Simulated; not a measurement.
**Molecular dynamics of C2F2N2O2Sn (part 1 of 2)**

C2F2N2O2Sn, SMILES O=C=[N][Sn]([F])([F])[N]=C=O, computed with RKS r2SCAN/def2-SVP.

The geometry comes from this level: PBE0-D4/def2-TZVP.

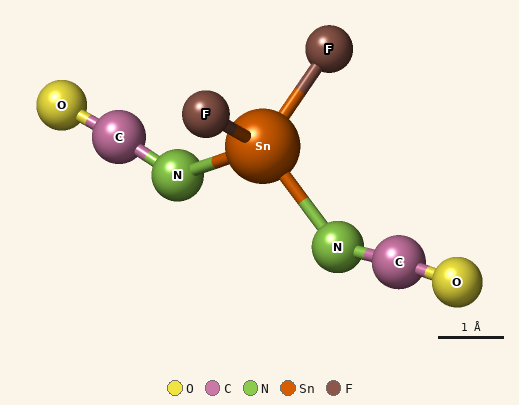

*The structure as given in the input (ball-and-stick view, seen at a tilt). Sticks mark near contacts.*

Bond lengths as drawn: C–N 1.21 Å, C–O 1.16 Å, F–Sn 1.89 Å and N–Sn 1.96 Å.

## Input
```yaml
crystal:
  periodic: [false, false, false]
  atoms:
    - {symbol: O, position_ang: [3.775454, -0.176667, -1.244732]}
    - {symbol: C, position_ang: [2.723699, -0.330628, -0.785030]}
    - {symbol: N, position_ang: [1.656981, -0.574236, -0.269100]}
    - {symbol: Sn, position_ang: [-0.077697, 0.340553, -0.174006]}
    - {symbol: F, position_ang: [-0.774497, 0.616904, -1.908444]}
    - {symbol: F, position_ang: [0.121450, 2.058281, 0.587764]}
    - {symbol: N, position_ang: [-1.313681, -0.746459, 0.896411]}
    - {symbol: C, position_ang: [-2.465011, -0.631733, 1.249626]}
    - {symbol: O, position_ang: [-3.558300, -0.602415, 1.630513]}
basis:
  gaussian: {orbitals: def2-SVP}
hamiltonian: {xc: {name: r2SCAN}}
md: {timestep: 0.5 fs, n_steps: 30, ensemble: nvt_langevin, temperature: 300, initial_velocities: maxwell_boltzmann, friction: 0.01, seed: 784}
```

Launch command:
```bash
dft run in.yaml --threads 4 --pin off --events-out ev --progress --plain --max-ram 11315MiB
```

## Log
```
Functional definition: r2SCAN
  name "r2SCAN"
  cite "Furness, Kaplan, Ning, Perdew & Sun, J. Phys. Chem. Lett. 11, 8208 (2020) doi:10.1021/acs.jpclett.0c02405"
  cite "Furness, Kaplan, Ning, Perdew & Sun, J. Phys. Chem. Lett. 11, 9248 (2020) doi:10.1021/acs.jpclett.0c03077"
  parent r2scan
  parameter k0 = 0.174
  parameter k1 = 0.065
  parameter a1 = 4.9479
  exchange = r2scan_x(k0 = k0, k1 = k1, a1 = a1)
  correlation = r2scan_c
1533 factors; their error is unknown
mean field evaluation 1: about -20385.4565 eV, gradient 8.6e1 eV
mean field evaluation 2: about -20360.8730 eV, gradient 1.4e2 eV
mean field evaluation 4: about -20398.7643 eV, gradient 1.4e1 eV
mean field evaluation 8: about -20399.1764 eV, gradient 2.4e-1 eV
mean field evaluation 16: about -20399.1159 eV, gradient 2.1e-3 eV
mean field -20399.11591368 eV, -749.6536828102 hartree, gradient 3.6e-5 eV, S^2 0.000000; 0 other end points of the search recorded, 0 dependent functions left out
the calculation of the forces begins
reference -20399.11592458 eV, -749.6536832107 hartree; 41, 41 occupied and 97, 97 virtual orbitals, 1533 factors
md step     0: t =     0.00 fs  T =   266.7 K  F+E_penalty+E_count = -20399.11591368 eV  E_kin = 0.310224 eV  (31 SCF iters)
these checks for a lower state are left out or cut short: starts, cluster_reference, orbital_swaps, neighbouring_geometries, increment
1533 factors; their error is unknown
mean field -20399.10800179 eV, -749.6533920538 hartree, gradient 1.4e-5 eV, S^2 0.000000; 0 other end points of the search recorded, 0 dependent functions left out
the calculation of the forces begins
reference -20399.10801268 eV, -749.6533924540 hartree; 41, 41 occupied and 97, 97 virtual orbitals, 1533 factors
md step     1: t =     0.50 fs  T =   275.7 K  F+E_penalty+E_count = -20399.10800179 eV  E_kin = 0.320773 eV  (34 SCF iters)
[... from here on the SCF iterations and repeated set-up lines of each step are left out, up to the last step ...]
md step     2: t =     1.00 fs  T =   251.8 K  F+E_penalty+E_count = -20399.08793517 eV  E_kin = 0.292952 eV  (34 SCF iters)
md step     3: t =     1.50 fs  T =   231.9 K  F+E_penalty+E_count = -20399.05989618 eV  E_kin = 0.269769 eV  (34 SCF iters)
md step     4: t =     2.00 fs  T =   212.0 K  F+E_penalty+E_count = -20399.03006152 eV  E_kin = 0.246643 eV  (34 SCF iters)
md step     5: t =     2.50 fs  T =   184.9 K  F+E_penalty+E_count = -20399.00574130 eV  E_kin = 0.215159 eV  (34 SCF iters)
md step     6: t =     3.00 fs  T =   171.6 K  F+E_penalty+E_count = -20398.99005654 eV  E_kin = 0.199595 eV  (34 SCF iters)
md step     7: t =     3.50 fs  T =   159.1 K  F+E_penalty+E_count = -20398.98402773 eV  E_kin = 0.185122 eV  (34 SCF iters)
md step     8: t =     4.00 fs  T =   172.0 K  F+E_penalty+E_count = -20398.98720542 eV  E_kin = 0.200126 eV  (34 SCF iters)
md step     9: t =     4.50 fs  T =   189.1 K  F+E_penalty+E_count = -20398.99751075 eV  E_kin = 0.219963 eV  (34 SCF iters)
md step    10: t =     5.00 fs  T =   212.2 K  F+E_penalty+E_count = -20399.01309934 eV  E_kin = 0.246818 eV  (34 SCF iters)
md step    11: t =     5.50 fs  T =   228.7 K  F+E_penalty+E_count = -20399.02895828 eV  E_kin = 0.266086 eV  (34 SCF iters)
md step    12: t =     6.00 fs  T =   233.4 K  F+E_penalty+E_count = -20399.03890634 eV  E_kin = 0.271487 eV  (34 SCF iters)
md step    13: t =     6.50 fs  T =   227.2 K  F+E_penalty+E_count = -20399.04052341 eV  E_kin = 0.264366 eV  (34 SCF iters)
md step    14: t =     7.00 fs  T =   224.4 K  F+E_penalty+E_count = -20399.03318128 eV  E_kin = 0.261058 eV  (34 SCF iters)
md step    15: t =     7.50 fs  T =   219.2 K  F+E_penalty+E_count = -20399.01656311 eV  E_kin = 0.254955 eV  (34 SCF iters)
md step    16: t =     8.00 fs  T =   206.1 K  F+E_penalty+E_count = -20398.99286439 eV  E_kin = 0.239733 eV  (34 SCF iters)
md step    17: t =     8.50 fs  T =   180.7 K  F+E_penalty+E_count = -20398.96524764 eV  E_kin = 0.210199 eV  (34 SCF iters)
md step    18: t =     9.00 fs  T =   151.3 K  F+E_penalty+E_count = -20398.93715052 eV  E_kin = 0.176023 eV  (34 SCF iters)
md step    19: t =     9.50 fs  T =   125.5 K  F+E_penalty+E_count = -20398.91324486 eV  E_kin = 0.146031 eV  (35 SCF iters)
md step    20: t =    10.00 fs  T =   113.9 K  F+E_penalty+E_count = -20398.89733390 eV  E_kin = 0.132557 eV  (34 SCF iters)
md step    21: t =    10.50 fs  T =   108.3 K  F+E_penalty+E_count = -20398.89243399 eV  E_kin = 0.126039 eV  (34 SCF iters)
md step    22: t =    11.00 fs  T =   117.5 K  F+E_penalty+E_count = -20398.89964537 eV  E_kin = 0.136694 eV  (34 SCF iters)
md step    23: t =    11.50 fs  T =   116.0 K  F+E_penalty+E_count = -20398.91674277 eV  E_kin = 0.134956 eV  (34 SCF iters)
md step    24: t =    12.00 fs  T =   131.2 K  F+E_penalty+E_count = -20398.94029149 eV  E_kin = 0.152608 eV  (34 SCF iters)
md step    25: t =    12.50 fs  T =   173.5 K  F+E_penalty+E_count = -20398.96668125 eV  E_kin = 0.201839 eV  (35 SCF iters)
md step    26: t =    13.00 fs  T =   188.9 K  F+E_penalty+E_count = -20398.99078874 eV  E_kin = 0.219790 eV  (34 SCF iters)
md step    27: t =    13.50 fs  T =   199.5 K  F+E_penalty+E_count = -20399.00804863 eV  E_kin = 0.232134 eV  (34 SCF iters)
md step    28: t =    14.00 fs  T =   202.2 K  F+E_penalty+E_count = -20399.01537346 eV  E_kin = 0.235219 eV  (34 SCF iters)
md step    29: t =    14.50 fs  T =   195.0 K  F+E_penalty+E_count = -20399.01230691 eV  E_kin = 0.226845 eV  (35 SCF iters)
these checks for a lower state are left out or cut short: starts, cluster_reference, orbital_swaps, neighbouring_geometries, increment
1533 factors; their error is unknown
mean field -20398.99978669 eV, -749.6494152221 hartree, gradient 1.7e-5 eV, S^2 0.000000; 0 other end points of the search recorded, 0 dependent functions left out
the calculation of the forces begins
reference -20398.99979749 eV, -749.6494156190 hartree; 41, 41 occupied and 97, 97 virtual orbitals, 1533 factors
1533 factors; their error is unknown
mean field evaluation 256: about -20398.9998 eV, gradient 1.7e-5 eV
mean field -20398.99978669 eV, -749.6494152221 hartree, gradient 1.7e-5 eV, S^2 0.000000; 1 other end points of the search recorded, 0 dependent functions left out
the calculation of the forces begins
reference -20398.99979749 eV, -749.6494156190 hartree; 41, 41 occupied and 97, 97 virtual orbitals, 1533 factors
md step    30: t =    15.00 fs  T =   183.2 K  F+E_penalty+E_count = -20398.99978669 eV  E_kin = 0.213161 eV  (34 SCF iters)
```

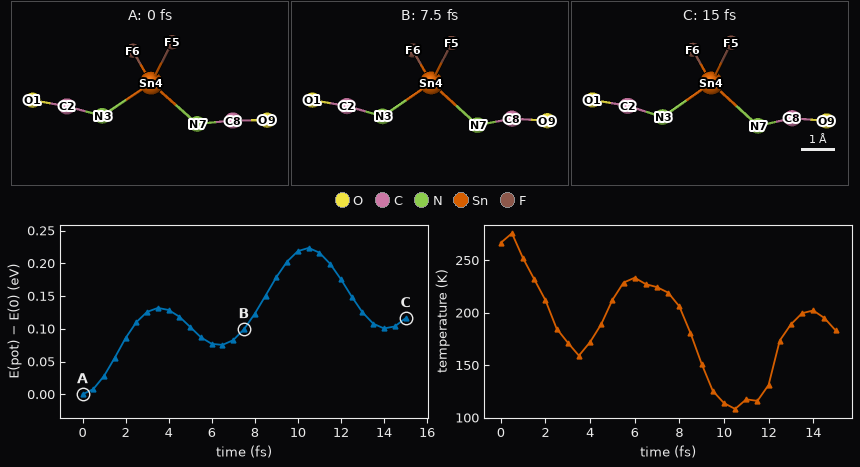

*Frames of the molecular dynamics (ball-and-stick, seen at a tilt) above the curves, on which the letters mark them.*

The trajectory kept here has 31 frames over 15 fs. The temperature starts at 267 K, ranges from 108 to 276 K and averages 163 K over the second half. The potential energy ends 0.116 eV above its first value. After an unweighted best fit of the last frame on the first, the root-mean-square displacement is 0.05 Å, and N7 has moved furthest (0.11 Å).

```
Total energy: -20398.99979749 eV, -749.6494156190 hartree
Atom 0 at     3.780973    -0.164440    -1.272937 Å, force    -1.456279    -0.038994     0.535980 eV/Å
Atom 1 at     2.705338    -0.314225    -0.802196 Å, force     2.754819     0.102157    -1.023321 eV/Å
Atom 2 at     1.666055    -0.607713    -0.261760 Å, force    -0.812588    -0.138043     0.410988 eV/Å
Atom 3 at    -0.073444     0.338149    -0.179775 Å, force     0.269146     0.045230     1.233395 eV/Å
Atom 4 at    -0.750619     0.569311    -1.911880 Å, force    -0.478583     0.236588    -1.233258 eV/Å
Atom 5 at     0.117073     2.105336     0.571696 Å, force    -0.038862    -0.218876    -0.081442 eV/Å
Atom 6 at    -1.294585    -0.846125     0.870640 Å, force    -0.810635     0.963774     0.247600 eV/Å
Atom 7 at    -2.433840    -0.553205     1.265735 Å, force     0.947160    -1.665285    -0.190884 eV/Å
Atom 8 at    -3.511780    -0.603908     1.699865 Å, force    -0.374177     0.713451     0.100942 eV/Å
Dipole moment:    -0.064522    -0.063986     0.094226 e Å
```

## Trajectory as extended XYZ (Å, eV, eV/Å), 23 of the 31 frames kept, from step=0 to step=30
```
9
Properties=species:S:1:pos:R:3:forces:R:3 step=0 time_fs=0.0 energy=-20399.11591 temperature=266.7
O     3.7755   -0.1767   -1.2447    0.8879   0.1158  -0.3801
C     2.7237   -0.3306   -0.7850    0.0450   0.0209  -0.0278
N     1.6570   -0.5742   -0.2691   -0.3263  -0.3855   0.3348
Sn   -0.0777    0.3406   -0.1740    0.0885  -0.3576   0.1738
F    -0.7745    0.6169   -1.9084   -0.3161   0.1352  -0.7862
F     0.1215    2.0583    0.5878    0.0873   0.7825   0.3376
N    -1.3137   -0.7465    0.8964    0.5013  -0.3371   0.0109
C    -2.4650   -0.6317    1.2496   -0.0513   0.0148   0.0099
O    -3.5583   -0.6024    1.6305   -0.9162   0.0111   0.3270
9
Properties=species:S:1:pos:R:3:forces:R:3 step=1 time_fs=0.5 energy=-20399.10800 temperature=275.7
O     3.7778   -0.1762   -1.2462    0.1226   0.0114  -0.0522
C     2.7184   -0.3315   -0.7831    1.4013   0.2352  -0.6259
N     1.6586   -0.5740   -0.2695   -0.9265  -0.4752   0.5966
Sn   -0.0782    0.3409   -0.1746    0.1133  -0.4056   0.3007
F    -0.7737    0.6158   -1.9055   -0.3529   0.1527  -0.8941
F     0.1217    2.0581    0.5876    0.0912   0.7838   0.3375
N    -1.3130   -0.7503    0.8950    0.3196  -0.2793   0.0631
C    -2.4655   -0.6271    1.2510    0.3629  -0.0754  -0.1316
O    -3.5562   -0.6032    1.6328   -1.1314   0.0524   0.4059
9
Properties=species:S:1:pos:R:3:forces:R:3 step=3 time_fs=1.5 energy=-20399.05990 temperature=231.9
O     3.7815   -0.1752   -1.2495   -1.1622  -0.1568   0.5010
C     2.7085   -0.3321   -0.7796    3.8282   0.6164  -1.7069
N     1.6613   -0.5739   -0.2704   -2.0769  -0.6545   1.1089
Sn   -0.0789    0.3414   -0.1758    0.1617  -0.4664   0.5519
F    -0.7715    0.6129   -1.9004   -0.4251   0.1869  -1.1032
F     0.1216    2.0588    0.5873    0.0957   0.7632   0.3267
N    -1.3110   -0.7580    0.8925   -0.0632  -0.1583   0.1744
C    -2.4663   -0.6175    1.2533    1.0685  -0.2571  -0.3671
O    -3.5527   -0.6042    1.6381   -1.4266   0.1266   0.5143
9
Properties=species:S:1:pos:R:3:forces:R:3 step=4 time_fs=2.0 energy=-20399.03006 temperature=212.0
O     3.7831   -0.1749   -1.2513   -1.6418  -0.2158   0.7111
C     2.7047   -0.3320   -0.7783    4.7390   0.7556  -2.1188
N     1.6622   -0.5742   -0.2707   -2.5055  -0.7242   1.3044
Sn   -0.0790    0.3416   -0.1764    0.1880  -0.4802   0.6655
F    -0.7704    0.6113   -1.8981   -0.4600   0.2031  -1.2015
F     0.1212    2.0594    0.5871    0.0964   0.7482   0.3195
N    -1.3097   -0.7618    0.8911   -0.2311  -0.0990   0.2252
C    -2.4660   -0.6125    1.2540    1.2611  -0.3497  -0.4283
O    -3.5514   -0.6049    1.6407   -1.4461   0.1619   0.5228
9
Properties=species:S:1:pos:R:3:forces:R:3 step=5 time_fs=2.5 energy=-20399.00574 temperature=184.9
O     3.7845   -0.1746   -1.2532   -1.9834  -0.2530   0.8625
C     2.7022   -0.3314   -0.7775    5.3435   0.8401  -2.3942
N     1.6627   -0.5749   -0.2708   -2.7652  -0.7641   1.4238
Sn   -0.0791    0.3417   -0.1769    0.2188  -0.4865   0.7682
F    -0.7696    0.6096   -1.8959   -0.4935   0.2184  -1.2929
F     0.1208    2.0602    0.5867    0.0957   0.7312   0.3117
N    -1.3084   -0.7656    0.8896   -0.3616  -0.0415   0.2643
C    -2.4651   -0.6074    1.2543    1.3181  -0.4420  -0.4405
O    -3.5503   -0.6056    1.6433   -1.3724   0.1975   0.4970
9
Properties=species:S:1:pos:R:3:forces:R:3 step=7 time_fs=3.5 energy=-20398.98403 temperature=159.1
O     3.7860   -0.1743   -1.2566   -2.2957  -0.2746   1.0076
C     2.7005   -0.3294   -0.7772    5.7008   0.8612  -2.5646
N     1.6628   -0.5766   -0.2699   -2.8044  -0.7577   1.4446
Sn   -0.0792    0.3417   -0.1780    0.2924  -0.4871   0.9572
F    -0.7686    0.6059   -1.8918   -0.5601   0.2474  -1.4639
F     0.1199    2.0617    0.5862    0.0895   0.6925   0.2944
N    -1.3060   -0.7733    0.8869   -0.4679   0.0600   0.2865
C    -2.4617   -0.5981    1.2537    1.0211  -0.6109  -0.3114
O    -3.5489   -0.6065    1.6482   -0.9757   0.2693   0.3495
9
Properties=species:S:1:pos:R:3:forces:R:3 step=8 time_fs=4.0 energy=-20398.98721 temperature=172.0
O     3.7859   -0.1740   -1.2580   -2.2761  -0.2631   1.0027
C     2.7012   -0.3281   -0.7779    5.4699   0.8023  -2.4621
N     1.6622   -0.5777   -0.2690   -2.5891  -0.7122   1.3472
Sn   -0.0793    0.3417   -0.1785    0.3318  -0.4846   1.0514
F    -0.7682    0.6041   -1.8899   -0.5954   0.2619  -1.5488
F     0.1194    2.0625    0.5858    0.0842   0.6708   0.2852
N    -1.3050   -0.7775    0.8858   -0.4701   0.1082   0.2766
C    -2.4596   -0.5940    1.2530    0.7470  -0.6900  -0.1972
O    -3.5486   -0.6071    1.6508   -0.7022   0.3066   0.2449
```
